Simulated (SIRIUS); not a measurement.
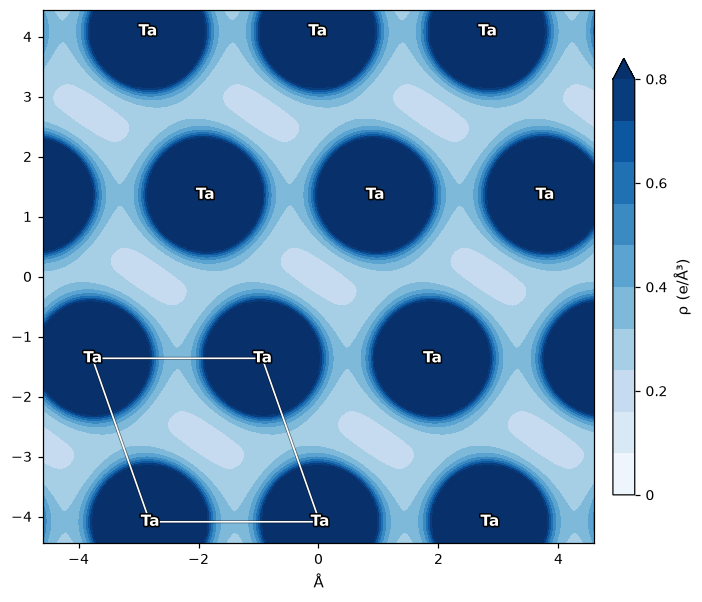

The picture shows: Ta. Electron density on the (100) plane of the conventional cell.

Space group P-1.

Computed with SIRIUS, Kohn-Sham DFT of a periodic cell, PBEsol, all-electron FP-LAPW.

The calculation treats all electrons.

```
Ta
1.0
     1.62244    1.62787   -1.60076
    -1.62073    1.65465    1.62924
     1.69780   -1.62617    1.67783
Ta
1
Direct
  0.50000 0.00000 0.50000
```

Question: Interpret the plot.

Answer: Atoms in the plane: Ta.
Ta–Ta (2.89 Å): ρ at the midpoint is about 0.3 e/Å³.
Between the atoms the lowest density in this plane is 0.22 e/Å³.

Time and hardware: a run of the PBEsol single point behind this took 3.9 min of wall time on one thread of Intel Xeon at 2.5 GHz (Skylake/Cascade Lake). The host was shared with other jobs.
